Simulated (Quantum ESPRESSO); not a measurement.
## Collinear magnetic orders of GdMg3 with Quantum ESPRESSO

Aim: find out which collinear order of GdMg3 costs least.

Main program and level: Quantum ESPRESSO 7.5; PBE with U = 3.6 eV on Gd f (atomic projectors); plane waves with SSSP 1.3 efficiency PBE potentials, no spin-orbit coupling.

### Step 1. Set-up

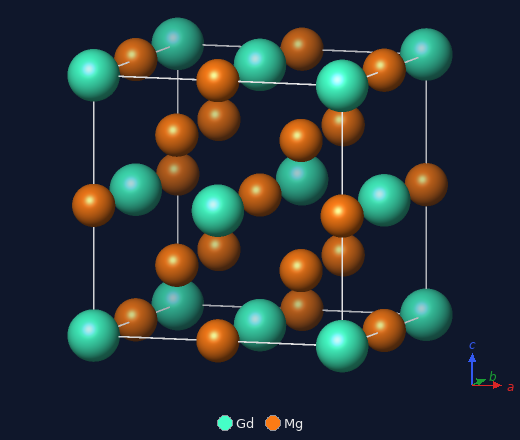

The cell as given, slightly off an axis (gadolinium teal, magnesium orange). This picture shows the conventional cell, with its axes. Some periodic images of atoms are drawn too.

The cell comes from the Crystallography Open Database.

### Step 2. Run 1 (ferro +)

The signs are those of the starting moments on the seeded atoms, the atoms that are given a moment.

File pw.in:

```
&CONTROL
  calculation = 'scf'
  prefix = 'pwscf'
  outdir = './tmp'
  pseudo_dir = './pseudo'
  disk_io = 'nowf'
/
&SYSTEM
  ibrav = 0
  nat = 4
  ntyp = 2
  ecutwfc = 50
  ecutrho = 400
  nbnd = 23
  occupations = 'smearing'
  smearing = 'fd'
  degauss = 0.00999582
  nspin = 2
  starting_magnetization(1) = 0.3889
  starting_magnetization(2) = 0
/
&ELECTRONS
  conv_thr = 8d-09
  electron_maxstep = 150
  mixing_beta = 0.3
/
ATOMIC_SPECIES
Gd    157.2500 Gd.paw.z_18.atompaw.wentzcovitch.v1.2.upf
Mg     24.3050 Mg.pbe-n-kjpaw_psl.0.3.0.UPF
CELL_PARAMETERS bohr
   0.0000000000    6.9069489855    6.9069489855
   6.9069489855    0.0000000000    6.9069489855
   6.9069489855    6.9069489855    0.0000000000
ATOMIC_POSITIONS crystal
Gd      0.0000000000    0.0000000000    0.0000000000
Mg      0.5000000000    0.5000000000    0.5000000000
Mg      0.2500000000    0.2500000000    0.2500000000
Mg      0.7500000000    0.7500000000    0.7500000000
K_POINTS automatic
6 6 6 0 0 0
HUBBARD {atomic}
U Gd-4f 3.6000
```

Launch:

```bash
$ OMP_NUM_THREADS=1 mpirun -n 4 pw.x -nk 4 -in pw.in > pw.out
```

The program printed:

```text
Program PWSCF v.7.5 starts

     file Gd.paw.z_18.atompaw.wentzcovitch.v1.2.upf: wavefunction(s)  6S 0P 5D 0D 4F 0F renormalized
     file Mg.pbe-n-kjpaw_psl.0.3.0.UPF: wavefunction(s)  3S renormalized
     Message from routine setup:
     using ibrav=0 with symmetry is DISCOURAGED, use correct ibrav instead

     K-points division:     npool     =       4
     Subspace diagonalization in iterative solution of the eigenvalue problem:

     G-vector sticks info
     --------------------
     sticks:   dense  smooth     PW     G-vecs:    dense   smooth      PW
     Sum        2635    1303    379                89115    31283    4957

     Using Slab Decomposition

     bravais-lattice index     =            0
     lattice parameter (alat)  =       9.7679  a.u.
     unit-cell volume          =     659.0050 (a.u.)^3
     number of atoms/cell      =            4
     number of atomic types    =            2
     number of electrons       =        24.00
     number of Kohn-Sham states=           23
     kinetic-energy cutoff     =      50.0000  Ry
     charge density cutoff     =     400.0000  Ry
     scf convergence threshold =      8.0E-09
     mixing beta               =       0.3000
     number of iterations used =            8  plain     mixing
     Exchange-correlation= SLA  PW   PBX  PBC
                           (   1   4   3   4   0   0   0)
     Hubbard projectors: atomic
     Hubbard parameters of DFT+U (Dudarev formulation) in eV:
     U(Gd-4f) =  3.6000

     Internal variables: lda_plus_u =T, lda_plus_u_kind = 0

     Internal variables: orbital_resolved =F, hub_pot_fix =F, apply_U = F

     celldm(1)=   9.767901  celldm(2)=   0.000000  celldm(3)=   0.000000
     celldm(4)=   0.000000  celldm(5)=   0.000000  celldm(6)=   0.000000

     crystal axes: (cart. coord. in units of alat)
               a(1) = (   0.000000   0.707107   0.707107 )
               a(2) = (   0.707107   0.000000   0.707107 )
               a(3) = (   0.707107   0.707107   0.000000 )

     reciprocal axes: (cart. coord. in units 2 pi/alat)
               b(1) = ( -0.707107  0.707107  0.707107 )
               b(2) = (  0.707107 -0.707107  0.707107 )
               b(3) = (  0.707107  0.707107 -0.707107 )

     PseudoPot. # 1 for Gd read from file:
     Gd.paw.z_18.atompaw.wentzcovitch.v1.2.upf
     Pseudo is Projector augmented-wave + core cor, Zval = 18.0
     Generated using ATOMPAW code
     Shape of augmentation charge: BESSEL
     Using radial grid of 1110 points,  8 beta functions with:
                l(1) =   0
                l(2) =   0
                l(3) =   1
                l(4) =   1
                l(5) =   2
                l(6) =   2
                l(7) =   3
                l(8) =   3
     Q(r) pseudized with 0 coefficients

     PseudoPot. # 2 for Mg read from file:
     Mg.pbe-n-kjpaw_psl.0.3.0.UPF
     Pseudo is Projector augmented-wave + core cor, Zval =  2.0
     Generated using "atomic" code by A. Dal Corso  v.5.0.99 svn rev. 10869
     Shape of augmentation charge: PSQ
     Using radial grid of 1129 points,  4 beta functions with:
                l(1) =   0
                l(2) =   0
                l(3) =   1
                l(4) =   1
     Q(r) pseudized with 0 coefficients

     atomic species   valence    mass     pseudopotential
     Gd               18.00   157.25000     Gd( 1.00)
     Mg                2.00    24.30500     Mg( 1.00)

     Starting magnetic structure
     atomic species   magnetization
     Gd              0.389
     Mg              0.000

     48 Sym. Ops., with inversion, found

   Cartesian axes

     site n.     atom                  positions (alat units)
         1        Gd     tau(   1) = (   0.0000000   0.0000000   0.0000000  )
         2        Mg     tau(   2) = (   0.7071068   0.7071068   0.7071068  )
         3        Mg     tau(   3) = (   0.3535534   0.3535534   0.3535534  )
         4        Mg     tau(   4) = (   1.0606602   1.0606602   1.0606602  )

     number of k points=    16  Fermi-Dirac smearing, width (Ry)=  0.0100
                       cart. coord. in units 2pi/alat
        k(    1) = (   0.0000000   0.0000000   0.0000000), wk =   0.0046296
        k(    2) = (   0.1178511   0.1178511  -0.1178511), wk =   0.0370370
        k(    3) = (   0.2357023   0.2357023  -0.2357023), wk =   0.0370370
        k(    4) = (  -0.3535534  -0.3535534   0.3535534), wk =   0.0185185
        k(    5) = (   0.2357023   0.0000000  -0.0000000), wk =   0.0277778
        [... 11 further k-points ...]

     Dense  grid:    89115 G-vectors     FFT dimensions: (  64,  64,  64)

     Smooth grid:    31283 G-vectors     FFT dimensions: (  45,  45,  45)

     Generating pointlists ...
     new r_m :   0.2526 (alat units)  2.4674 (a.u.) for type    1
     new r_m :   0.2526 (alat units)  2.4674 (a.u.) for type    2

     Initial potential from superposition of free atoms

     starting charge      23.9921, renormalised to      24.0000

     STARTING HUBBARD OCCUPATIONS:

     =================== HUBBARD OCCUPATIONS ===================
     ------------------------ ATOM    1 ------------------------
     Tr[ns(  1)] (up, down, total) =   7.00000  0.00000  7.00000
     Atomic magnetic moment for atom   1 =   7.00000
     [... lines left out ...]
     Number of occupied Hubbard levels =    7.0000

     Atomic wfc used for Hubbard projectors are NOT orthogonalized

     Starting wfcs are   44 randomized atomic wfcs
     Checking if some PAW data can be deallocated...

     Self-consistent Calculation

     iteration #  1     ecut=    50.00 Ry     beta= 0.30
     Davidson diagonalization with overlap
     ethr =  1.00E-02,  avg # of iterations =  3.5

     =================== HUBBARD OCCUPATIONS ===================
     ------------------------ ATOM    1 ------------------------
     Tr[ns(  1)] (up, down, total) =   7.01040  0.57476  7.58516
     Atomic magnetic moment for atom   1 =   6.43564
     [... lines left out ...]
     Number of occupied Hubbard levels =    7.5852

     total energy              =    -784.62857503 Ry
     estimated scf accuracy    <       0.34799318 Ry

     total magnetization       =     7.38 Bohr mag/cell
     absolute magnetization    =     7.41 Bohr mag/cell

     iteration #  2     ecut=    50.00 Ry     beta= 0.30
     Davidson diagonalization with overlap
     ethr =  1.45E-03,  avg # of iterations =  3.0

     total energy              =    -784.77954023 Ry
     estimated scf accuracy    <       0.26007996 Ry

     total magnetization       =     7.54 Bohr mag/cell
     absolute magnetization    =     7.63 Bohr mag/cell

     iteration #  3     ecut=    50.00 Ry     beta= 0.30
     Davidson diagonalization with overlap
     ethr =  1.08E-03,  avg # of iterations =  1.1

     total energy              =    -784.82687340 Ry
     estimated scf accuracy    <       0.13737545 Ry

     total magnetization       =     7.57 Bohr mag/cell
     absolute magnetization    =     7.67 Bohr mag/cell

     [... further iterations left out ...]

     iteration # 20     ecut=    50.00 Ry     beta= 0.30
     Davidson diagonalization with overlap
     ethr =  4.31E-10,  avg # of iterations =  3.7

     total energy              =    -784.87498308 Ry
     estimated scf accuracy    <       0.00000006 Ry

     total magnetization       =     7.31 Bohr mag/cell
     absolute magnetization    =     7.44 Bohr mag/cell

     iteration # 21     ecut=    50.00 Ry     beta= 0.30
     Davidson diagonalization with overlap
     ethr =  2.30E-10,  avg # of iterations =  3.6

     total energy              =    -784.87498315 Ry
     estimated scf accuracy    <       0.00000002 Ry

     total magnetization       =     7.31 Bohr mag/cell
     absolute magnetization    =     7.44 Bohr mag/cell

     iteration # 22     ecut=    50.00 Ry     beta= 0.30
     Davidson diagonalization with overlap
     ethr =  9.90E-11,  avg # of iterations =  3.3

     total energy              =    -784.87498313 Ry
     estimated scf accuracy    <       0.00000002 Ry

     total magnetization       =     7.31 Bohr mag/cell
     absolute magnetization    =     7.44 Bohr mag/cell

     iteration # 23     ecut=    50.00 Ry     beta= 0.30
     Davidson diagonalization with overlap
     ethr =  9.03E-11,  avg # of iterations =  2.9

     Magnetic moment per site  (integrated on atomic sphere of radius R)
     atom   1 (R=0.253)  charge= 15.8424  magn=  7.1713
     atom   2 (R=0.253)  charge=  1.0480  magn= -0.0307
     atom   3 (R=0.253)  charge=  1.1440  magn=  0.0096
     atom   4 (R=0.253)  charge=  1.1440  magn=  0.0096

     End of self-consistent calculation

     =================== HUBBARD OCCUPATIONS ===================
     ------------------------ ATOM    1 ------------------------
     Tr[ns(  1)] (up, down, total) =   7.01101  0.02026  7.03127
     Atomic magnetic moment for atom   1 =   6.99075
     [... lines left out ...]
     Number of occupied Hubbard levels =    7.0313

     [... lines left out ...]
     the Fermi energy is     6.6706 ev

!    total energy              =    -784.87498315 Ry
     total all-electron energy =     -1886.037609 Ry
     estimated scf accuracy    <          4.2E-09 Ry
     smearing contrib. (-TS)   =      -0.00838964 Ry
     internal energy E=F+TS    =    -784.86659351 Ry

     The total energy is F=E-TS. E is the sum of the following terms:
     one-electron contribution =    -160.78415182 Ry
     hartree contribution      =      90.94238804 Ry
     xc contribution           =     -28.42359483 Ry
     ewald contribution        =    -127.11850389 Ry
     Hubbard energy            =       0.00121155 Ry
     one-center paw contrib.   =    -559.48394256 Ry

     total magnetization       =     7.31 Bohr mag/cell
     absolute magnetization    =     7.44 Bohr mag/cell

     convergence has been achieved in  23 iterations

=------------------------------------------------------------------------------=
   JOB DONE.
=------------------------------------------------------------------------------=
```

Run time: 88 s. Hardware: 4 MPI ranks of Intel Xeon 6975P-C (Granite Rapids), shared host; peak memory 1.3 GiB; 5.8 min of CPU time.

Spin moment in the atom's sphere by atom:

```
atom  spin moment in the atom's sphere (μB)
 Gd1                                   7.17
 Mg2                                  -0.03
 Mg3                                   0.01
 Mg4                                   0.01
```

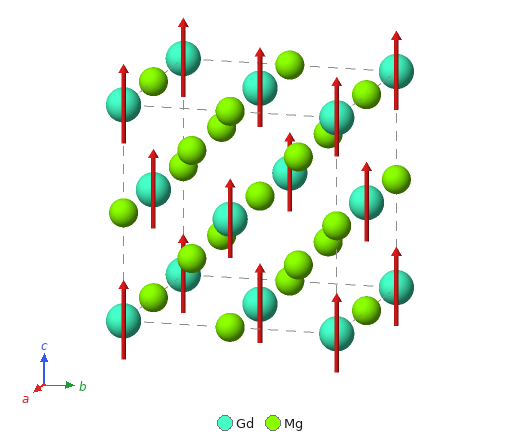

Spin moment in the atom's sphere as arrows, the longest 7.17 μB. Up and down stand for the sign. Arrows give size and sign along the axis of quantisation, drawn up and down the page. Some periodic images of atoms are drawn too.

This step gave:

```
smearing term TS       : 0.1141 eV
magnetization          : 7.315 μB
absolute magnetization : 7.437 μB
final state            : ferromagnetic
```

(Continued in part 2 of 3.)

[Logs and program files are shortened in this print: banners, set-up blocks, solver, clock and traceback lines can be left out without a mark of their own.]

[Logs are printed without paths, hosts, clocks, repeated set-up lines and the standing remarks that a program may print on its own settings, such as how far it seeks lower states.]

[Hosts, paths, dates, database ids (printed as entryN), source tags and the programs' standing remarks are cut or masked in the printed files.]

[Where a cell is said to come from a database of computed structures, the database is the Materials Project.]
